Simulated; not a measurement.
# CH₈NPSi₂: a spread of methods and bases

Aim: run CH₈NPSi₂ under a spread of inputs, and see what each costs and gives.

Computed with an electronic-structure code, Gaussian basis. Level: the settings change from run to run.

## Step 1: The geometry

The structure was relaxed beforehand with PBE0-D4 in a triple-zeta def2 set.

SMILES `[SiH3]CN1[SiH2]P1`, 13 atoms, charge 0, spin multiplicity 1.

Atoms are counted from 1 here; the program's logs count them from 0.

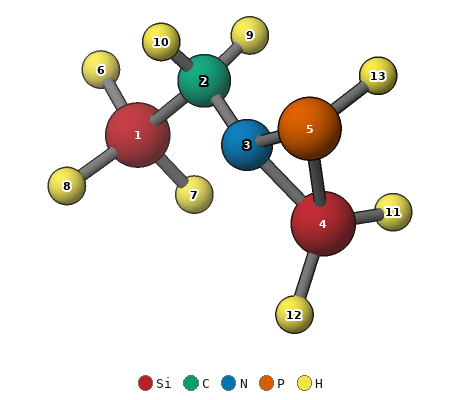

The structure; silicon red, carbon teal, nitrogen blue, phosphorus orange, hydrogen yellow; atoms are numbered from 1 in the order of the file.

Geometry (Å):

```mol
CH8NPSi2
  3D, bonds by distance, orders not assigned

 13 13  0  0  0  0  0  0  0  0999 V2000
   -1.8023    0.8618    0.0347 Si  0  0
    0.0419    0.9763    0.4125 C   0  0
    0.6067   -0.3464    0.5054 N   0  0
    0.8808   -1.7141   -0.4767 Si  0  0
    2.2518   -0.7949    0.9691 P   0  0
   -2.3650    2.2170   -0.2094 H   0  0
   -1.9928    0.0303   -1.1865 H   0  0
   -2.5237    0.2199    1.1633 H   0  0
    0.5391    1.5910   -0.3536 H   0  0
    0.1734    1.5044    1.3651 H   0  0
    1.1279   -1.5127   -1.9264 H   0  0
    0.0811   -2.9301   -0.2065 H   0  0
    3.0018   -0.1373   -0.0763 H   0  0
  1  2  8  0
  2  3  8  0
  3  4  8  0
  4  5  8  0
  1  6  8  0
  1  7  8  0
  1  8  8  0
  2  9  8  0
  2 10  8  0
  4 11  8  0
  4 12  8  0
  5 13  8  0
  3  5  8  0
M  END
```

## Step 2: PBE-QIDH/cc-pVDZ

Options: atoms shaken by 0.08 Å, finite nuclei.

Contents of in.yaml:

```yaml
crystal:
  periodic: [false, false, false]
  atoms:
    - {symbol: Si, position_ang: [-1.860607, 0.772673, 0.101487]}
    - {symbol: C, position_ang: [0.052447, 0.851105, 0.498750]}
    - {symbol: N, position_ang: [0.666310, -0.392546, 0.469602]}
    - {symbol: Si, position_ang: [0.951800, -1.869020, -0.516060]}
    - {symbol: P, position_ang: [2.117609, -0.811273, 0.952160]}
    - {symbol: H, position_ang: [-2.360660, 2.175594, -0.152927]}
    - {symbol: H, position_ang: [-2.107880, -0.081864, -1.196177]}
    - {symbol: H, position_ang: [-2.530863, 0.256649, 1.266430]}
    - {symbol: H, position_ang: [0.526184, 1.523191, -0.277407]}
    - {symbol: H, position_ang: [0.074576, 1.468151, 1.459155]}
    - {symbol: H, position_ang: [1.117007, -1.387123, -2.064682]}
    - {symbol: H, position_ang: [0.035111, -2.947613, -0.120193]}
    - {symbol: H, position_ang: [2.959239, -0.104176, -0.105185]}
basis:
  gaussian: {orbitals: cc-pVDZ, nuclear_model: gaussian}
hamiltonian: {xc: {name: PBE-QIDH}}
```

Launch:

```console
dft run in.yaml --threads 4 --pin off --events-out ev --progress --plain --max-ram 10444MiB
```

What it wrote:

```text
Functional definition: PBE-QIDH
  name "PBE-QIDH"
  cite "Brémond, Sancho-García, Pérez-Jiménez & Adamo, J. Chem. Phys. 141, 031101 (2014) doi:10.1063/1.4890314"
  cite "Perdew, Burke & Ernzerhof, Phys. Rev. Lett. 77, 3865 (1996) doi:10.1103/PhysRevLett.77.3865"
  parameter a = 3^(-1/3)
  parameter c = 1/3
  exchange = (1 - a)*pbe_x + a*exact_x
  correlation = (1 - c)*pbe_c + c*(mp2_os + mp2_ss)
1171 factors; integrals over basis functions are off by at most 1.1e-3 eV
mean field evaluation 1: about -27667.0630 eV, gradient 3.6e1 eV
mean field evaluation 2: about -27667.1677 eV, gradient 3.6e1 eV
mean field evaluation 4: about -27670.3407 eV, gradient 3.5e0 eV
mean field evaluation 8: about -27670.3799 eV, gradient 5.2e-2 eV
mean field evaluation 16: about -27670.3799 eV, gradient 2.9e-5 eV
mean field -27670.37987866 eV, -1016.8677048838 hartree, gradient 7.1e-6 eV, S^2 0.000000; 0 other end points of the search recorded, 0 dependent functions left out
17 core orbitals not correlated: weight in the atoms' cores, before any rotation towards them, 1.000 or more for the frozen orbitals, at most 0.000 for the correlated occupied ones
reference -27670.37989235 eV, -1016.8677053866 hartree; 15, 15 occupied and 90, 90 virtual orbitals, 1171 factors
second order -19.71795774 eV of doubles, -0.00000000 eV of singles
Total energy: -27676.95254493 eV, -1017.1092459138 hartree
```

Run time: 1.8 s. Hardware: 4 threads of Intel Xeon 6975P-C, shared host.

## Step 3: CAM-B3LYP/cc-pVTZ-DK

This run has coordinates scaled by 1.05, a grid of angular degree 23, D4 dispersion, high accuracy, the search for lower states set to off.

Contents of in.yaml:

```yaml
crystal:
  periodic: [false, false, false]
  atoms:
    - {symbol: Si, position_ang: [-1.892425, 0.904867, 0.036465]}
    - {symbol: C, position_ang: [0.043960, 1.025155, 0.433176]}
    - {symbol: N, position_ang: [0.637074, -0.363718, 0.530643]}
    - {symbol: Si, position_ang: [0.924872, -1.799808, -0.500544]}
    - {symbol: P, position_ang: [2.364347, -0.834680, 1.017570]}
    - {symbol: H, position_ang: [-2.483267, 2.327836, -0.219824]}
    - {symbol: H, position_ang: [-2.092489, 0.031810, -1.245804]}
    - {symbol: H, position_ang: [-2.649864, 0.230918, 1.221423]}
    - {symbol: H, position_ang: [0.566056, 1.670556, -0.371255]}
    - {symbol: H, position_ang: [0.182046, 1.579671, 1.433321]}
    - {symbol: H, position_ang: [1.184272, -1.588313, -2.022669]}
    - {symbol: H, position_ang: [0.085196, -3.076555, -0.216876]}
    - {symbol: H, position_ang: [3.151851, -0.144177, -0.080087]}
basis:
  gaussian: {orbitals: cc-pVTZ-DK, final_grid: {core_spheres: 8, valence_spheres: 7, degree: 23}}
hamiltonian: {xc: {name: CAM-B3LYP}, dispersion: d4}
accuracy: high
scf: {lower_state_search: off}
```

The command is unchanged.

What it wrote:

```text
Functional definition: CAM-B3LYP
  name "CAM-B3LYP"
  cite "Yanai, Tew & Handy, Chem. Phys. Lett. 393, 51 (2004) doi:10.1016/j.cplett.2004.06.011"
  cite "Iikura, Tsuneda, Yanai & Hirao, J. Chem. Phys. 115, 3540 (2001) doi:10.1063/1.1383587"
  cite "Becke, Phys. Rev. A 38, 3098 (1988) doi:10.1103/PhysRevA.38.3098"
  cite "Lee, Yang & Parr, Phys. Rev. B 37, 785 (1988) doi:10.1103/PhysRevB.37.785"
  cite "Vosko, Wilk & Nusair, Can. J. Phys. 58, 1200 (1980) doi:10.1139/p80-159"
  parameter alpha = 0.19
  parameter beta = 0.46
  parameter omega = 0.33/bohr
  parameter ac = 0.81
  # Exact exchange under (alpha + beta erf(omega r))/r, Becke's under what is left of 1/r.
  exchange = (1 - alpha - beta)*b88_x + beta*b88_x_sr(omega) + alpha*exact_x + beta*exact_x_lr(omega)
  correlation = (1 - ac)*vwn5_c + ac*lyp_c
these checks for a lower state are left out or cut short: stability, starts, cluster_reference, orbital_swaps, neighbouring_geometries, increment
4954 factors; integrals over basis functions are off by at most 3.0e-8 eV
750 factors; integrals over basis functions are off by at most 2.1e-9 eV
mean field evaluation 1: about -27751.6239 eV, gradient 5.2e1 eV
mean field evaluation 2: about -27741.3687 eV, gradient 8.3e1 eV
mean field evaluation 4: about -27757.2952 eV, gradient 4.2e0 eV
mean field evaluation 8: about -27757.4727 eV, gradient 1.8e-1 eV
mean field evaluation 16: about -27757.4729 eV, gradient 1.5e-4 eV
mean field -27757.47286084 eV, -1020.0683129451 hartree, gradient 3.4e-8 eV, S^2 0.000000; 0 other end points of the search recorded, 0 dependent functions left out
reference -27757.47288853 eV, -1020.0683139624 hartree; 32, 32 occupied and 242, 242 virtual orbitals, 4954 factors
Total energy: -27757.78844944 eV, -1020.0799106120 hartree
Relativity: scalar
Checks for a lower state left out: stability, starts, cluster_reference, orbital_swaps, neighbouring_geometries, increment
```

Run time: 13 s. Hardware: 4 threads of Intel Xeon 6975P-C, shared host; peak memory 2.5 GiB.

## Step 4: CAM-B3LYP/aug-pcseg-2

This run has atoms shaken by 0.03 Å, D3(BJ) dispersion, high accuracy.

Contents of in.yaml:

```yaml
crystal:
  periodic: [false, false, false]
  atoms:
    - {symbol: Si, position_ang: [-1.812138, 0.889823, 0.003744]}
    - {symbol: C, position_ang: [0.034070, 0.989816, 0.474100]}
    - {symbol: N, position_ang: [0.624543, -0.308655, 0.475923]}
    - {symbol: Si, position_ang: [0.860665, -1.659738, -0.440251]}
    - {symbol: P, position_ang: [2.273543, -0.796639, 0.975698]}
    - {symbol: H, position_ang: [-2.359033, 2.196560, -0.200496]}
    - {symbol: H, position_ang: [-1.987617, 0.057347, -1.121800]}
    - {symbol: H, position_ang: [-2.511820, 0.201707, 1.228722]}
    - {symbol: H, position_ang: [0.484365, 1.586035, -0.320545]}
    - {symbol: H, position_ang: [0.139266, 1.506466, 1.366045]}
    - {symbol: H, position_ang: [1.154369, -1.550367, -1.920344]}
    - {symbol: H, position_ang: [0.074540, -2.926584, -0.177501]}
    - {symbol: H, position_ang: [2.974148, -0.129897, -0.058658]}
basis:
  gaussian: {orbitals: aug-pcseg-2}
hamiltonian: {xc: {name: CAM-B3LYP}, dispersion: d3bj}
accuracy: high
output: {forces: true}
```

Launched as before.

What it wrote:

```text
Functional definition: CAM-B3LYP
  name "CAM-B3LYP"
  cite "Yanai, Tew & Handy, Chem. Phys. Lett. 393, 51 (2004) doi:10.1016/j.cplett.2004.06.011"
  cite "Iikura, Tsuneda, Yanai & Hirao, J. Chem. Phys. 115, 3540 (2001) doi:10.1063/1.1383587"
  cite "Becke, Phys. Rev. A 38, 3098 (1988) doi:10.1103/PhysRevA.38.3098"
  cite "Lee, Yang & Parr, Phys. Rev. B 37, 785 (1988) doi:10.1103/PhysRevB.37.785"
  cite "Vosko, Wilk & Nusair, Can. J. Phys. 58, 1200 (1980) doi:10.1139/p80-159"
  parameter alpha = 0.19
  parameter beta = 0.46
  parameter omega = 0.33/bohr
  parameter ac = 0.81
  # Exact exchange under (alpha + beta erf(omega r))/r, Becke's under what is left of 1/r.
  exchange = (1 - alpha - beta)*b88_x + beta*b88_x_sr(omega) + alpha*exact_x + beta*exact_x_lr(omega)
  correlation = (1 - ac)*vwn5_c + ac*lyp_c
6483 factors; integrals over basis functions are off by at most 3.6e-9 eV
1222 factors; integrals over basis functions are off by at most 2.1e-9 eV
mean field evaluation 1: about -27692.7685 eV, gradient 6.5e1 eV
mean field evaluation 2: about -27678.5026 eV, gradient 1.0e2 eV
mean field evaluation 4: about -27701.6001 eV, gradient 5.0e0 eV
mean field evaluation 8: about -27701.8528 eV, gradient 2.0e-1 eV
mean field evaluation 16: about -27701.8529 eV, gradient 1.1e-4 eV
mean field -27701.85294917 eV, -1018.0243188916 hartree, gradient 3.8e-8 eV, S^2 0.000000; 0 other end points of the search recorded, 0 dependent functions left out
the calculation of the forces begins
reference -27701.85297949 eV, -1018.0243200060 hartree; 32, 32 occupied and 394, 394 virtual orbitals, 6483 factors
Total energy: -27702.17639059 eV, -1018.0362051447 hartree
Atom 0 at    -1.812138     0.889823     0.003744 Å, force     0.302168    -0.809977     2.975632 eV/Å
Atom 1 at     0.034070     0.989816     0.474100 Å, force    -0.960190    -0.586830    -2.650038 eV/Å
Atom 2 at     0.624543    -0.308655     0.475923 Å, force     0.076133     0.262963     1.039827 eV/Å
Atom 3 at     0.860665    -1.659738    -0.440251 Å, force    -0.013426    -1.734475    -1.179097 eV/Å
Atom 4 at     2.273543    -0.796639     0.975698 Å, force    -0.353455     0.119602     0.156638 eV/Å
Atom 5 at    -2.359033     2.196560    -0.200496 Å, force    -0.360743     0.840709    -0.207742 eV/Å
Atom 6 at    -1.987617     0.057347    -1.121800 Å, force    -0.137690    -0.757050    -1.216849 eV/Å
Atom 7 at    -2.511820     0.201707     1.228722 Å, force     0.394213     0.605045    -1.110149 eV/Å
Atom 8 at     0.484365     1.586035    -0.320545 Å, force     0.269510     0.402520     0.009479 eV/Å
Atom 9 at     0.139266     1.506466     1.366045 Å, force     0.331317     0.847950     1.865431 eV/Å
Atom 10 at     1.154369    -1.550367    -1.920344 Å, force    -0.166043     0.058753     0.564766 eV/Å
Atom 11 at     0.074540    -2.926584    -0.177501 Å, force     0.277910     0.621523    -0.064039 eV/Å
Atom 12 at     2.974148    -0.129897    -0.058658 Å, force     0.340297     0.129266    -0.183858 eV/Å
Dipole moment:    -0.075838     0.152302    -0.251182 e Å
```

It took 56 s on 4 threads of Intel Xeon 6975P-C, shared host; peak memory 8.5 GiB.

Largest force 3.099 eV/Å, dipole 1.46 D.

## Step 5: r2SCANh/STO-3G

Set apart from the defaults: a grid of angular degree 23, D4 dispersion, relativity set to scalar.

Contents of in.yaml:

```yaml
crystal:
  periodic: [false, false, false]
  atoms:
    - {symbol: Si, position_ang: [-1.802309, 0.861779, 0.034728]}
    - {symbol: C, position_ang: [0.041867, 0.976338, 0.412549]}
    - {symbol: N, position_ang: [0.606737, -0.346398, 0.505374]}
    - {symbol: Si, position_ang: [0.880831, -1.714103, -0.476709]}
    - {symbol: P, position_ang: [2.251759, -0.794934, 0.969115]}
    - {symbol: H, position_ang: [-2.365017, 2.216987, -0.209356]}
    - {symbol: H, position_ang: [-1.992847, 0.030295, -1.186480]}
    - {symbol: H, position_ang: [-2.523680, 0.219922, 1.163260]}
    - {symbol: H, position_ang: [0.539101, 1.591006, -0.353576]}
    - {symbol: H, position_ang: [0.173377, 1.504448, 1.365068]}
    - {symbol: H, position_ang: [1.127878, -1.512679, -1.926352]}
    - {symbol: H, position_ang: [0.081139, -2.930052, -0.206549]}
    - {symbol: H, position_ang: [3.001763, -0.137311, -0.076273]}
basis:
  gaussian: {orbitals: STO-3G, final_grid: {core_spheres: 8, valence_spheres: 7, degree: 23}}
hamiltonian: {xc: {name: r2SCANh}, dispersion: d4, pseudopotentials: {relativity: scalar}}
output: {forces: true}
```

Launched as before.

What it wrote:

```text
Functional definition: r2SCANh
  name "r2SCANh"
  cite "Bursch, Neugebauer, Ehlert & Grimme, J. Chem. Phys. 156, 134105 (2022) doi:10.1063/5.0086040"
  cite "Furness, Kaplan, Ning, Perdew & Sun, J. Phys. Chem. Lett. 11, 8208 (2020) doi:10.1021/acs.jpclett.0c02405"
  cite "Furness, Kaplan, Ning, Perdew & Sun, J. Phys. Chem. Lett. 11, 9248 (2020) doi:10.1021/acs.jpclett.0c03077"
  parent r2scan
  parameter a = 0.1
  parameter k0 = 0.174
  parameter k1 = 0.065
  parameter a1 = 4.9479
  exchange = (1 - a)*r2scan_x(k0 = k0, k1 = k1, a1 = a1) + a*exact_x
  correlation = r2scan_c
544 factors; integrals over basis functions are off by at most 3.3e-5 eV
mean field evaluation 1: about -27417.9938 eV, gradient 2.7e1 eV
mean field evaluation 2: about -27416.4975 eV, gradient 3.7e1 eV
mean field evaluation 4: about -27420.3548 eV, gradient 8.2e-1 eV
mean field evaluation 8: about -27420.2960 eV, gradient 2.0e-2 eV
mean field -27420.29599530 eV, -1007.6772916833 hartree, gradient 4.5e-5 eV, S^2 0.000000; 0 other end points of the search recorded, 0 dependent functions left out
the calculation of the forces begins
reference -27420.29599938 eV, -1007.6772918330 hartree; 32, 32 occupied and 13, 13 virtual orbitals, 544 factors
Total energy: -27420.39595159 eV, -1007.6809650092 hartree
Relativity: scalar
Atom 0 at    -1.802309     0.861779     0.034728 Å, force    -1.139289    -0.064780    -0.334369 eV/Å
Atom 1 at     0.041867     0.976338     0.412549 Å, force    -0.594587     0.580752    -0.397840 eV/Å
Atom 2 at     0.606737    -0.346398     0.505374 Å, force    -0.544600    -0.297020     0.694767 eV/Å
Atom 3 at     0.880831    -1.714103    -0.476709 Å, force     0.354840    -0.953061    -0.812627 eV/Å
Atom 4 at     2.251759    -0.794934     0.969115 Å, force     0.772465    -0.620385    -0.196104 eV/Å
Atom 5 at    -2.365017     2.216987    -0.209356 Å, force     0.379150    -0.978860     0.178066 eV/Å
Atom 6 at    -1.992847     0.030295    -1.186480 Å, force     0.136535     0.634390     0.909670 eV/Å
Atom 7 at    -2.523680     0.219922     1.163260 Å, force     0.509439     0.476871    -0.798509 eV/Å
Atom 8 at     0.539101     1.591006    -0.353576 Å, force     0.134920     0.404408    -0.257581 eV/Å
Atom 9 at     0.173377     1.504448     1.365068 Å, force     0.084371     0.137375     0.260907 eV/Å
Atom 10 at     1.127878    -1.512679    -1.926352 Å, force    -0.212357    -0.148768     0.785554 eV/Å
Atom 11 at     0.081139    -2.930052    -0.206549 Å, force     0.359944     0.730137    -0.158619 eV/Å
Atom 12 at     3.001763    -0.137311    -0.076273 Å, force    -0.240831     0.098940     0.126686 eV/Å
Dipole moment:     0.034868    -0.013488    -0.199361 e Å
```

Wall time 0.7 s (4 threads of Intel Xeon 6975P-C, shared host).

Largest force 1.302 eV/Å, dipole 0.97 D.

## Step 6: wB97M-V/STO-3G

Set apart from the defaults: atoms shaken by 0.15 Å, the search for lower states set to off.

Contents of in.yaml:

```yaml
crystal:
  periodic: [false, false, false]
  atoms:
    - {symbol: Si, position_ang: [-1.774950, 0.912555, 0.019126]}
    - {symbol: C, position_ang: [0.076259, 1.164441, 0.444014]}
    - {symbol: N, position_ang: [0.428833, -0.179234, 0.601786]}
    - {symbol: Si, position_ang: [0.725501, -1.651191, -0.330962]}
    - {symbol: P, position_ang: [2.122974, -0.797254, 1.253069]}
    - {symbol: H, position_ang: [-2.303847, 2.092151, -0.070029]}
    - {symbol: H, position_ang: [-1.781556, 0.168452, -1.072258]}
    - {symbol: H, position_ang: [-2.621360, 0.123908, 1.612951]}
    - {symbol: H, position_ang: [0.349085, 1.424216, -0.249772]}
    - {symbol: H, position_ang: [0.188148, 1.544470, 1.428157]}
    - {symbol: H, position_ang: [1.087730, -1.369117, -1.903896]}
    - {symbol: H, position_ang: [-0.050605, -2.885730, -0.142261]}
    - {symbol: H, position_ang: [3.058721, -0.336258, -0.029717]}
basis:
  gaussian: {orbitals: STO-3G}
hamiltonian: {xc: {name: wB97M-V}}
scf: {lower_state_search: off}
```

Launched as before.

What it wrote:

```text
Functional definition: wB97M-V
  name "wB97M-V"
  cite "Mardirossian & Head-Gordon, J. Chem. Phys. 144, 214110 (2016) doi:10.1063/1.4952647"
  cite "Becke, J. Chem. Phys. 107, 8554 (1997) doi:10.1063/1.475007"
  cite "Vydrov & Van Voorhis, J. Chem. Phys. 133, 244103 (2010) doi:10.1063/1.3521275"
  # Of w^i u^j: cxij and so on, Table III.
  parameter omega = 0.3/bohr
  parameter cx = 0.15
  parameter cx01 = 1.007
  parameter cx10 = 0.259
  parameter css00 = 0.443
  parameter css04 = -1.437
  parameter css10 = -4.535
  parameter css20 = -3.390
  parameter css43 = 4.278
  parameter cos00 = 1.000
  parameter cos10 = 1.358
  parameter cos20 = 2.924
  parameter cos21 = -8.812
  parameter cos60 = -1.390
  parameter cos61 = 9.142
  parameter b = 6.0
  parameter c = 0.01
  gx(w, u) = 1 - cx + cx01*u + cx10*w
  gss(w, u) = css00 + css04*u^4 + css10*w + css20*w^2 + css43*w^4*u^3
  gos(w, u) = cos00 + cos10*w + (cos20 + cos21*u)*w^2 + (cos60 + cos61*u)*w^6
  exchange = spin_sum(e_x_unif_sr(omega)*gx(b97_w, b97_u_x)) + cx*exact_x_sr(omega) + exact_x_lr(omega)
  correlation = spin_sum(e_c_pw_mod_same_spin*gss(b97_w, b97_u_same))
      + integral(e_c_pw_mod_opposite_spin*gos(b97_w_opposite, b97_u_opposite)) + vv10(b, c)
these checks for a lower state are left out or cut short: stability, starts, cluster_reference, orbital_swaps, neighbouring_geometries, increment
545 factors; integrals over basis functions are off by at most 3.4e-5 eV
243 factors; integrals over basis functions are off by at most 2.1e-6 eV
mean field evaluation 1: about -27370.8532 eV, gradient 2.5e1 eV
mean field evaluation 2: about -27372.1899 eV, gradient 2.0e1 eV
mean field evaluation 4: about -27373.4211 eV, gradient 8.4e-1 eV
mean field evaluation 8: about -27373.3716 eV, gradient 2.1e-2 eV
mean field evaluation 16: about -27373.3716 eV, gradient 8.7e-6 eV
mean field -27373.37162091 eV, -1005.9528527309 hartree, gradient 8.6e-6 eV, S^2 0.000000; 0 other end points of the search recorded, 0 dependent functions left out
reference -27373.37165576 eV, -1005.9528540116 hartree; 32, 32 occupied and 13, 13 virtual orbitals, 545 factors
Total energy: -27373.37165576 eV, -1005.9528540116 hartree
Checks for a lower state left out: stability, starts, cluster_reference, orbital_swaps, neighbouring_geometries, increment
```

Wall time 1.1 s (4 threads of Intel Xeon 6975P-C, shared host).

## Step 7: rPW86-PBE/def2-TZVP

This run has atoms shaken by 0.15 Å, D3(BJ) dispersion.

Contents of in.yaml:

```yaml
crystal:
  periodic: [false, false, false]
  atoms:
    - {symbol: Si, position_ang: [-1.741644, 0.588008, -0.035135]}
    - {symbol: C, position_ang: [-0.050452, 1.044874, 0.451714]}
    - {symbol: N, position_ang: [0.510174, -0.439781, 0.557057]}
    - {symbol: Si, position_ang: [0.970604, -1.776896, -0.512378]}
    - {symbol: P, position_ang: [2.181111, -0.768309, 0.913373]}
    - {symbol: H, position_ang: [-2.277112, 2.370368, -0.174919]}
    - {symbol: H, position_ang: [-2.053395, 0.097632, -1.311327]}
    - {symbol: H, position_ang: [-2.576311, 0.336756, 1.168658]}
    - {symbol: H, position_ang: [0.482097, 1.632723, -0.352639]}
    - {symbol: H, position_ang: [0.066228, 1.550306, 1.336874]}
    - {symbol: H, position_ang: [1.180596, -1.230101, -2.005341]}
    - {symbol: H, position_ang: [-0.008230, -2.892218, -0.157239]}
    - {symbol: H, position_ang: [3.254339, -0.060604, -0.280018]}
basis:
  gaussian: {orbitals: def2-TZVP}
hamiltonian: {xc: {name: rPW86-PBE}, dispersion: d3bj}
output: {forces: true}
```

Same command.

What it wrote:

```text
Functional definition: rPW86-PBE
  name "rPW86-PBE"
  cite "Murray, Lee & Langreth, J. Chem. Theory Comput. 5, 2754 (2009) doi:10.1021/ct900365q"
  cite "Perdew, Burke & Ernzerhof, Phys. Rev. Lett. 77, 3865 (1996) doi:10.1103/PhysRevLett.77.3865"
  parent pbe
  exchange = rpw86_x
  correlation = pbe_c
1461 factors; their error is unknown
mean field evaluation 1: about -27716.4869 eV, gradient 8.0e1 eV
mean field evaluation 2: about -27580.2279 eV, gradient 2.1e2 eV
mean field evaluation 4: about -27728.4875 eV, gradient 3.3e1 eV
mean field evaluation 8: about -27731.0256 eV, gradient 3.8e-1 eV
mean field evaluation 16: about -27730.9987 eV, gradient 1.3e-3 eV
mean field -27730.99868494 eV, -1019.0954049254 hartree, gradient 2.8e-5 eV, S^2 0.000000; 0 other end points of the search recorded, 0 dependent functions left out
the calculation of the forces begins
reference -27730.99882477 eV, -1019.0954100642 hartree; 32, 32 occupied and 189, 189 virtual orbitals, 1461 factors
Total energy: -27731.38848902 eV, -1019.1097299612 hartree
Atom 0 at    -1.741644     0.588008    -0.035135 Å, force    -2.017530     5.133121     1.685999 eV/Å
Atom 1 at    -0.050452     1.044874     0.451714 Å, force     1.442988    -3.043051    -3.384709 eV/Å
Atom 2 at     0.510174    -0.439781     0.557057 Å, force     0.483763     2.150069    -0.059143 eV/Å
Atom 3 at     0.970604    -1.776896    -0.512378 Å, force    -1.299118     0.302555    -1.770817 eV/Å
Atom 4 at     2.181111    -0.768309     0.913373 Å, force     2.747561     0.760418     0.327877 eV/Å
Atom 5 at    -2.277112     2.370368    -0.174919 Å, force     0.394523    -2.295498    -0.082152 eV/Å
Atom 6 at    -2.053395     0.097632    -1.311327 Å, force    -0.141580    -1.063651    -1.330105 eV/Å
Atom 7 at    -2.576311     0.336756     1.168658 Å, force    -0.005628    -0.758847    -0.236050 eV/Å
Atom 8 at     0.482097     1.632723    -0.352639 Å, force    -0.300038    -0.642441     0.557962 eV/Å
Atom 9 at     0.066228     1.550306     1.336874 Å, force     0.153636     1.007241     2.418919 eV/Å
Atom 10 at     1.180596    -1.230101    -2.005341 Å, force    -0.340541    -0.962580     1.229677 eV/Å
Atom 11 at    -0.008230    -2.892218    -0.157239 Å, force     0.590879     0.168777    -0.600193 eV/Å
Atom 12 at     3.254339    -0.060604    -0.280018 Å, force    -1.708915    -0.756111     1.242736 eV/Å
Dipole moment:     0.065226    -0.314367    -0.151678 e Å
```

Wall time 4 s (4 threads of Intel Xeon 6975P-C, shared host).

Largest force 5.767 eV/Å, dipole 1.71 D.

[end of part 1 of 2]
